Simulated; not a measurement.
# Run report: MgMn$_{2}$P$_{2}$O$_{8}$F$_{2}$, field-gradient calculation (part 1 of 3)

MgMn$_{2}$P$_{2}$O$_{8}$F$_{2}$ (15 atoms in the cell), computed with DFT, r2SCAN, plane-wave PAW, default files, scalar-relativistic, spin-polarised.

The structure derives from a Materials Project entry. It belongs to a series of runs on one base structure; here: functional r2SCAN, antiparallel start moments. Figures and captions count atoms from 1; the log counts them from 0 in places.

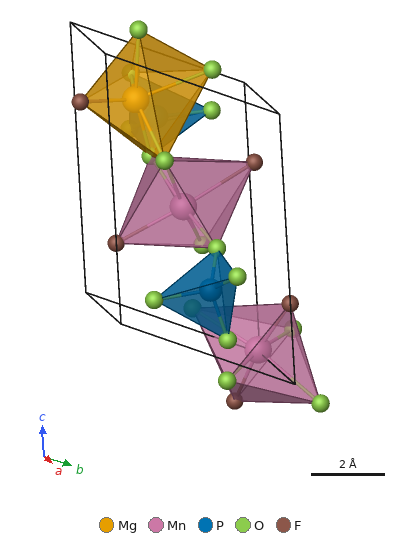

Figure 1. The input geometry (polyhedral view of the cell of the calculation, seen slightly off an axis; polyhedra are completed across the faces of the cell).

Input file:
```yaml
crystal:
  lattice:
    - [5.202995863, 0.0, 0.0]
    - [-0.7447586079, 5.3677937472, 0.0]
    - [-2.3109653585, -2.608937515, 6.6337141692]
  atoms:
    - { symbol: Mg, position: [0.557278, 0.248724, 0.835023] }
    - { symbol: Mn, position: [0.009623, 0.98896, 0.009942], spin: 4.0 }
    - { symbol: Mn, position: [0.502669, 0.502533, 0.48864], spin: -4.0 }
    - { symbol: P, position: [0.913809, 0.552955, 0.239417] }
    - { symbol: P, position: [0.101474, 0.454298, 0.763017] }
    - { symbol: O, position: [0.188692, 0.761758, 0.865858] }
    - { symbol: O, position: [0.199948, 0.299376, 0.903129] }
    - { symbol: O, position: [0.776018, 0.354882, 0.657447] }
    - { symbol: O, position: [0.265439, 0.37455, 0.619561] }
    - { symbol: O, position: [0.810957, 0.657769, 0.066265] }
    - { symbol: O, position: [0.233769, 0.652923, 0.348624] }
    - { symbol: O, position: [0.777497, 0.631716, 0.39589] }
    - { symbol: O, position: [0.814016, 0.238723, 0.120632] }
    - { symbol: F, position: [0.668127, 0.90121, 0.760888] }
    - { symbol: F, position: [0.330684, 0.129622, 0.249739] }
magnetization:
  spin_polarized: true
kpoints:
  mp_grid: { grid: [4, 4, 3] }
scf:
  occupations: { method: fermi_dirac, width: 0.02 }
hamiltonian:
  xc: r2scan
  pseudopotentials: { kind: paw }
output:
  forces: true
  stress: true
  populations: true
  efg:
    quadrupole_moments_barn: { Mg: 0.1994, Mn: 0.33, O: -0.02558 }
    contact_densities: true
  write_density: true
  write_potential: true
  elf: true
  volumetric_format: npy
```

Launch command:
```bash
dft run input.yaml --threads 1 --pin off --max-ram 3072MiB --backend cpu --events-out ev --progress --plain --runs-dir out
```

What the program printed:
```
Engine: dft, aarch64-unknown-linux-gnu
Pseudopotentials: kind: paw
Pseudopotential: Mg, paw, valence charge 10, recommended cutoff 500 eV (meta_gga), Mg.paw
Pseudopotential: Mn, paw, valence charge 15, recommended cutoff 500 eV (meta_gga), Mn.paw
Pseudopotential: P, paw, valence charge 5, recommended cutoff 500 eV (meta_gga), P.paw
Pseudopotential: O, paw, valence charge 6, recommended cutoff 500 eV (meta_gga), O.paw
Pseudopotential: F, paw, valence charge 7, recommended cutoff 500 eV (meta_gga), F.paw
Functional definition: r2SCAN
  parameter k0 = 0.174
  parameter k1 = 0.065
  parameter a1 = 4.9479
  exchange = r2scan_x(k0 = k0, k1 = k1, a1 = a1)
  correlation = r2scan_c
Crystal: 15 atoms, lattice volume = 185.270 Å³
Basis set: ecut = 500 eV, 4703 PW (Γ), exchange–correlation on 160×160×240 points (64 copies of the dense FFT grid, shifted against one another)
Bands: 75, of which v1, the nominal top of the filled ones, is band 56 counted from 1 (55 counted from 0)
Symmetry: 1 space group operations
Space group: P1 (ITA 1), of the structure as read, at distance tolerance 5.7e-5 Å
Magnetic group: BNS 1.1 (UNI 1), of the structure as read, at distance tolerance 5.7e-5 Å
k-points: 26 of 48 (time reversal used)
Non-local potential: Mg, projectors of the file, l = 0: 3, l = 1: 2, l = 2: 1
Non-local potential: Mn, projectors of the file, l = 0: 3, l = 1: 2, l = 2: 3, l = 3: 1
Non-local potential: P, projectors of the file, l = 0: 2, l = 1: 2, l = 2: 2
Non-local potential: O, projectors of the file, l = 0: 2, l = 1: 2, l = 2: 1
Non-local potential: F, projectors of the file, l = 0: 2, l = 1: 2, l = 2: 1
PAW form: soft (Blöchl's): semilocal exchange-correlation on the pseudo side does not see the compensation charge
PAW frozen core: Mg, regenerated for the run's functional (the file was generated under x = pbe(κ = 0.804, μ = 0.2195149727645171), c = pbe(β = 0.06672455060314922))
PAW frozen core: Mn, regenerated for the run's functional (the file was generated under x = pbe(κ = 0.804, μ = 0.2195149727645171), c = pbe(β = 0.06672455060314922))
PAW frozen core: P, regenerated for the run's functional (the file was generated under x = pbe(κ = 0.804, μ = 0.2195149727645171), c = pbe(β = 0.06672455060314922))
PAW frozen core: O, regenerated for the run's functional (the file was generated under x = pbe(κ = 0.804, μ = 0.2195149727645171), c = pbe(β = 0.06672455060314922))
PAW frozen core: F, regenerated for the run's functional (the file was generated under x = pbe(κ = 0.804, μ = 0.2195149727645171), c = pbe(β = 0.06672455060314922))
PAW one-centre angular grid: Mg, 302 points (default); XC on 224 Gauss nodes
PAW one-centre angular grid: Mn, 590 points (default); XC on 160 Gauss nodes
PAW one-centre angular grid: P, 302 points (default); XC on 160 Gauss nodes
PAW one-centre angular grid: O, 302 points (default); XC on 160 Gauss nodes
PAW one-centre angular grid: F, 302 points (default); XC on 160 Gauss nodes
Initial density: superposition of atomic densities (chi_scale 0.1, normalization cell, long waves kept (reshape's long-wave potential 0.21 eV rms))
Starting moments: Σ|m| = 8 μB on 2 of 15 sites
Starting magnetic order: compensated ferrimagnet; no operation exchanges its spin sublattices
Initial wavefunctions: pseudopotential atomic-orbital guess
Functional: x = r2scan, c = r2scan; τ floored in thin density (d = 2e-4 eV/Å³)
SCF iter   1: F=—  HF=-17441.360941 eV  |F-HF|=—  |Δ(HF+E_count)|=         —  Δρ=1.32e-1 (↑1.32e-1 ↓1.18e-1)  dr2=1.09e2  dr2_τ=1.01e0  dr2_m=2.70e0  M=-1.788 μB ∫|m|=9.334 μB  β_m=0.30  ethr=3.10e-3  ⟨swp⟩=6.6  Hψ=17168  notcnv=0  defer=172
Mixer restart at iter 1: flushing history
preconditioner: auto → Kerker (q_TF=auto, 2.509 Å⁻¹)  [metal: Δε(μ)=0.016 eV  Ē_g=15.275 eV  σ=0.020 eV  W_gap=0.20  n_scr=40 (ndim 8)  ℏωp=25.6 eV  f_vac=0.095  D(μ)=6.02/eV (n_scr^D=34)]
spin=Collinear: Kerker preconditioning applied to the charge; magnetization (m = ρ↑ − ρ↓) channel mixes plain (no charge-response kernel on spin).
SCF iter   2: F=—  HF=-17433.281393 eV  |F-HF|=—  |Δ(HF+E_count)|=    8.08e0  Δρ=4.78e-2 (↑4.78e-2 ↓4.09e-2)  dr2=1.17e1  dr2_τ=4.48e-1  dr2_m=6.52e-1  M=-0.000 μB ∫|m|=8.542 μB  β_m=0.30  ethr=3.10e-3  ⟨swp⟩=4.0  Hψ=8772  notcnv=0  defer=674  κ⁻¹=1.0e0(r=1)
preconditioner: auto → Resta (q_TF=auto, 2.509 Å⁻¹)  ε∞=3.7  [insulator: Δε(μ)=0.606 eV  Ē_g=15.549 eV  σ=0.020 eV  W_gap=1.00  n_scr=40 (ndim 8)  ℏωp=25.6 eV  f_vac=0.093  D(μ)=0.00/eV (n_scr^D=0)  ε∞_Penn≈3.7]
spin=Collinear: Resta preconditioning applied to the charge; magnetization (m = ρ↑ − ρ↓) channel mixes plain (no charge-response kernel on spin).
SCF iter   3: F=—  HF=-17431.993620 eV  |F-HF|=—  |Δ(HF+E_count)|=    1.29e0  Δρ=2.86e-2 (↑2.86e-2 ↓2.59e-2)  dr2=3.72e0  dr2_τ=5.15e-2  dr2_m=3.14e-1  M=-0.000 μB ∫|m|=8.426 μB  β_m=0.30  ethr=3.10e-3  ⟨swp⟩=2.3  Hψ=7138  notcnv=0  defer=671  κ⁻¹=4.0e-2(r=2)
SCF iter   4: F=—  HF=-17431.788655 eV  |F-HF|=—  |Δ(HF+E_count)|=   2.05e-1  Δρ=1.55e-2 (↑1.52e-2 ↓1.55e-2)  dr2=9.25e-1  dr2_τ=1.74e-2  dr2_m=9.54e-2  M=-0.000 μB ∫|m|=8.362 μB  β_m=0.30  ethr=3.10e-3  ⟨swp⟩=3.9  Hψ=7261  notcnv=0  defer=671  κ⁻¹=4.1e-3(r=3)
SCF iter   5: F=—  HF=-17431.937908 eV  |F-HF|=—  |Δ(HF+E_count)|=   1.49e-1  Δρ=7.58e-3 (↑7.01e-3 ↓7.58e-3)  dr2=2.13e-1  dr2_τ=3.91e-3  dr2_m=1.65e-2  M=-0.000 μB ∫|m|=8.324 μB  β_m=0.30  ethr=8.26e-4  ⟨swp⟩=4.1  Hψ=8008  notcnv=0  defer=663  κ⁻¹=6.5e-4(r=4)
SCF iter   6: F=—  HF=-17432.034636 eV  |F-HF|=—  |Δ(HF+E_count)|=         —  Δρ=2.79e-3 (↑2.79e-3 ↓2.49e-3)  dr2=4.16e-2  dr2_τ=5.60e-4  dr2_m=2.05e-3  M=-0.000 μB ∫|m|=8.294 μB  β_m=0.30  ethr=1.90e-4  ⟨swp⟩=2.9  Hψ=7191  notcnv=0  defer=663
Mixer restart at iter 6: flushing history
SCF iter   7: F=—  HF=-17432.036054 eV  |F-HF|=—  |Δ(HF+E_count)|=   1.42e-3  Δρ=2.05e-3 (↑2.05e-3 ↓1.85e-3)  dr2=2.35e-2  dr2_τ=2.70e-4  dr2_m=1.36e-3  M=-0.000 μB ∫|m|=8.287 μB  β_m=0.30  ethr=3.72e-5  ⟨swp⟩=2.4  Hψ=4592  notcnv=0  defer=663  κ⁻¹=1.0e0(r=1)
SCF iter   8: F=—  HF=-17432.040164 eV  |F-HF|=—  |Δ(HF+E_count)|=   4.11e-3  Δρ=8.61e-4 (↑8.61e-4 ↓7.09e-4)  dr2=3.44e-3  dr2_τ=6.37e-5  dr2_m=2.90e-4  M=0.000 μB ∫|m|=8.274 μB  β_m=0.30  ethr=2.10e-5  ⟨swp⟩=2.6  Hψ=6453  notcnv=0  defer=663  κ⁻¹=3.7e-2(r=2)
SCF iter   9: F=—  HF=-17432.041183 eV  |F-HF|=—  |Δ(HF+E_count)|=   1.02e-3  Δρ=5.63e-4 (↑5.63e-4 ↓3.51e-4)  dr2=1.21e-3  dr2_τ=1.72e-5  dr2_m=1.44e-4  M=0.000 μB ∫|m|=8.270 μB  β_m=0.30  ethr=3.07e-6  ⟨swp⟩=3.3  Hψ=5633  notcnv=0  defer=664  κ⁻¹=1.0e-2(r=3)
SCF iter  10: F=—  HF=-17432.042124 eV  |F-HF|=—  |Δ(HF+E_count)|=   9.41e-4  Δρ=2.94e-4 (↑2.94e-4 ↓2.17e-4)  dr2=4.45e-4  dr2_τ=3.46e-6  dr2_m=3.08e-5  M=0.000 μB ∫|m|=8.265 μB  β_m=0.30  ethr=1.08e-6  ⟨swp⟩=2.0  Hψ=7128  notcnv=0  defer=664  κ⁻¹=2.7e-3(r=4)
SCF iter  11: F=—  HF=-17432.042236 eV  |F-HF|=—  |Δ(HF+E_count)|=   1.13e-4  Δρ=8.41e-5 (↑8.41e-5 ↓7.73e-5)  dr2=4.05e-5  dr2_τ=5.15e-7  dr2_m=3.95e-6  M=0.000 μB ∫|m|=8.264 μB  β_m=0.30  ethr=3.98e-7  ⟨swp⟩=2.0  Hψ=5831  notcnv=0  defer=664  κ⁻¹=9.3e-4(r=5)
SCF iter  12: F=—  HF=-17432.042237 eV  |F-HF|=—  |Δ(HF+E_count)|=   3.03e-7  Δρ=5.92e-5 (↑5.92e-5 ↓5.86e-5)  dr2=1.56e-5  dr2_τ=2.21e-7  dr2_m=1.35e-6  M=0.000 μB ∫|m|=8.264 μB  β_m=0.30  ethr=3.62e-8  ⟨swp⟩=2.4  Hψ=6843  notcnv=0  defer=664  κ⁻¹=2.0e-4(r=6)
SCF iter  13: F=—  HF=-17432.042260 eV  |F-HF|=—  |Δ(HF+E_count)|=   2.29e-5  Δρ=2.64e-5 (↑2.64e-5 ↓2.45e-5)  dr2=4.17e-6  dr2_τ=3.83e-8  dr2_m=4.93e-8  M=0.000 μB ∫|m|=8.264 μB  β_m=0.30  ethr=1.39e-8  ⟨swp⟩=2.0  Hψ=6812  notcnv=0  defer=664  κ⁻¹=1.6e-5(r=7)
SCF iter  14: F=—  HF=-17432.042262 eV  |F-HF|=—  |Δ(HF+E_count)|=   2.36e-6  Δρ=1.39e-5 (↑1.30e-5 ↓1.39e-5)  dr2=9.52e-7  dr2_τ=1.34e-8  dr2_m=1.05e-7  M=0.000 μB ∫|m|=8.264 μB  β_m=0.30  ethr=3.72e-9  ⟨swp⟩=2.0  Hψ=5583  notcnv=0  defer=664  κ⁻¹=7.1e-6(r=8)
SCF iter  15: F=—  HF=-17432.042263 eV  |F-HF|=—  |Δ(HF+E_count)|=   8.69e-7  Δρ=6.81e-6 (↑6.81e-6 ↓5.81e-6)  dr2=2.21e-7  dr2_τ=2.75e-9  dr2_m=2.23e-8  M=0.000 μB ∫|m|=8.264 μB  β_m=0.30  ethr=8.50e-10  ⟨swp⟩=2.0  Hψ=6744  notcnv=0  defer=664  κ⁻¹=4.3e-6(r=8)
SCF iter  16: F=-17432.042263 eV  HF=-17432.042263 eV  |F-HF|=9.59e-9  |Δ(HF+E_count)|=   1.45e-7  Δρ=3.73e-6 (↑3.73e-6 ↓3.41e-6)  dr2=4.75e-8  dr2_τ=6.55e-10  dr2_m=3.08e-9  M=0.000 μB ∫|m|=8.264 μB  ethr=8.93e-11  ⟨swp⟩=21.4  Hψ=42098  notcnv=0
SCF 1 converged in 16 iterations: F = -17432.042263 eV  dr2 = 4.75e-8
  greatest PAW one-centre occupation: 1.003 electrons in one spin orbital (limit 2), on the Mn atom at site 1 (counted from 0), in its partial waves of l = 1
```

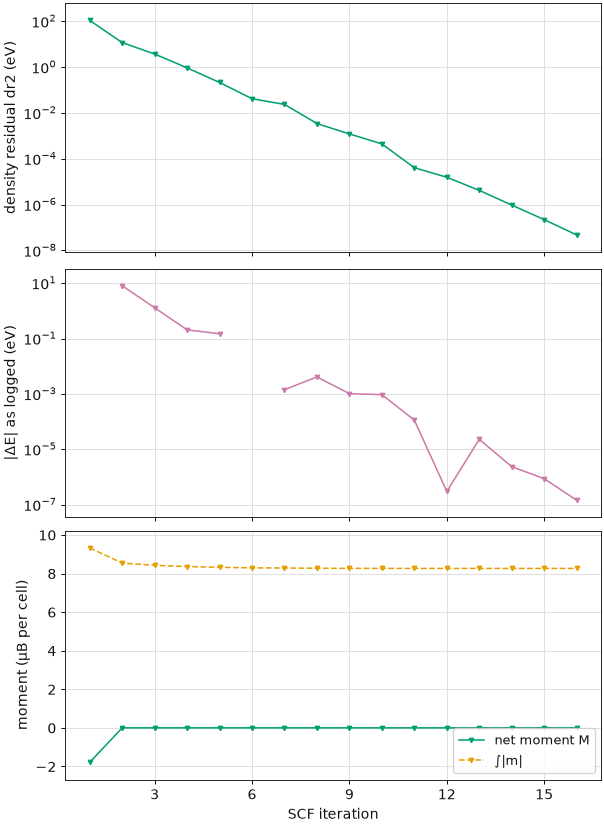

Figure 2. Convergence of the self-consistent field: density residual dr2, size of the energy change and magnetic moment against the SCF iteration. The residual falls at every step. The net moment goes from −1.8 to 0.0 μB per cell.

```
WARN: an SCF from ferromagnetic starting moments (0.00, -4.00, -4.00, 0.00, 0.00, 0.00, 0.00, 0.00, 0.00, 0.00, 0.00, 0.00, 0.00, 0.00, 0.00 Bohr magnetons, atom by atom) was not made, by what the run has read of turns of its moments that order reads lower: the deck asks for what bars it, or types moments that do (magnetization.spin_polarized, in the input reference, names some of the keys), or the run goes by scf.lower_state_search: light, the default, which as a rule tries one only behind a close that has lost an order of both signs, or on which an open d or half-filled 4f shell of a PAW file has lost a moment that was set nearer to Hund's than to what is left; or, under a Hubbard U, one that names an f shell that the input leaves bare beside given moments, or a larger moment for a shell of low spin that is given one. standard, with a start from the atoms, tries one behind each close (in a relaxation, ahead of its steps or at their end). To set out from that order, type those moments (crystal.atoms[].spin; where shells were raised to Hund's moment, beside crystal.symmetry.detect: false) under scf.lower_state_search: light. The bands of the close that named these starting moments, or of the one ahead of a search that led to it (under cold or Methfessel-Paxton smearing those of the Gaussian ahead of it) read a cost of -11.10 meV for the turn to them, carried on from a small turn (-11.10 by the pairs of d shells alone)
this state was not tested for a lower state beside it, because the mixer in use, unlike msr1, does not test its closes by its own steps (another_mixer; see scf.mixing.algorithm and scf.lower_state_search)
SCF converged after 16 iterations
Magnetization: 0.0000 μB (56.0000 up, 56.0000 down)
Absolute magnetization: 8.2814 μB (∫|ρ↑−ρ↓|, with the PAW one-centre terms)
Spin contamination: 4.0678 ħ² per cell (⟨S²⟩ above its minimum at these occupations)
Per-site moments (μB) at R_I (Å): [(-9.523004319568133e-5, 0.8302588268332758), (3.2965087978953855, 0.7794469817160543), (-3.3278052238996234, 0.7878428922710945), (-0.0006427398037037518, 0.6328081678095373), (0.0009397521315861557, 0.6358016360538123), (-0.004554058706784985, 0.6358016360538123), (0.03891820648333893, 0.6376309515921682), (0.007819219965543172, 0.6454903901817342), (-0.0017684790452885033, 0.6464706742795147), (0.043618904098978596, 0.6382027455183275), (-0.002641119677286714, 0.636135670685845), (-0.016096699003482765, 0.6328081678095373), (-0.00660476729710095, 0.6543940850501544), (-0.015390082567619165, 0.8302588268332758), (-0.015123385583624208, 0.7794469817160543)]
Free energy (F): -17432.042263 eV
Harris-Foulkes:  -17432.042263 eV  (|F-HF|=9.59e-9)
Internal energy: -17432.042263 eV  (E = F + TS)
E sigma→0 (E₀):  -17432.042263 eV
Fermi energy:    5.160711 eV
--- Per-component energies (eV) ---
  E_band       = -1507.149085
  E_kinetic    = 2660.262151
  E_local      = -12420.201698  (includes V_loc(G=0)·N_el)
  E_nonlocal   = 1173.233908
  E_hartree    = 4836.909034
  E_xc         = -1108.833897
  E_vxc        = -1573.280840  (∫ρ·V_xc dr)
  E_paw        = -5758.689162  (= ΣΔE_a)
  E_vpaw       = -1125.758965  (= ΣTr[D̂ρ^β])
  E_aug_tail   = 0.010397  (compensation charges beyond the density's cutoff)
  E_vtau       = 104.779510  (kinetic-family band-sum trace: ∫τ·v_τ [+ j·A + Jᵃ·Aᵃ] dr)
  E_ewald      = -6813.640706
  E_core_change = -1.092289  (= ΣΔE_core)
  E_smearing   = -0.000000  (= −TS)
  E_closure    = -0.000000  (closes the sum)
  Σ components = -17432.042263   (vs F -17432.042263, Δ=0.00e0)
--- Forces (eV/Å), atoms counted from 1 ---
  atom   1  Mg     0.01112267    -0.03187719    -0.01984785
  atom   2  Mn     0.09995335     0.04685476     0.16957478
  atom   3  Mn     0.02267096     0.11636004    -0.14485790
  atom   4  P      0.08363555    -0.00025871     0.03699411
  atom   5  P      0.05493414    -0.11900195    -0.05704190
  atom   6  O     -0.51057241    -0.14293297     0.12300982
  atom   7  O     -0.08204227     0.33810996    -0.21353321
  atom   8  O      0.18215121     0.32621692     0.08817636
  atom   9  O     -0.06272098     0.20526065     0.11447355
  atom  10  O      0.13115540    -0.18782062     0.27209864
  atom  11  O     -0.09311601    -0.44935696     0.00309250
  atom  12  O     -0.09264513    -0.28454637    -0.14757490
  atom  13  O      0.40499322     0.10694274    -0.08155042
  atom  14  F      0.19016022    -0.01547194     0.27889644
  atom  15  F     -0.33963722     0.09148552    -0.42192945
  max |Σ_I F_I| component: 4.27e-5 eV/Å
--- Stress (GPa, compression-positive) ---
       -7.172703       0.414978      -0.197109
        0.414986      -5.602690       0.430205
       -0.197105       0.430212      -6.047706
  P = ⅓ Tr σ = -6.2744 GPa (-62.744 kbar)
```

Timing: the run behind this (15 atoms in its input) took 6.5 min (wall time) on one thread of Arm Neoverse V2, with a peak memory of 1.2 GiB. The host was shared with other jobs. The program was a development build.
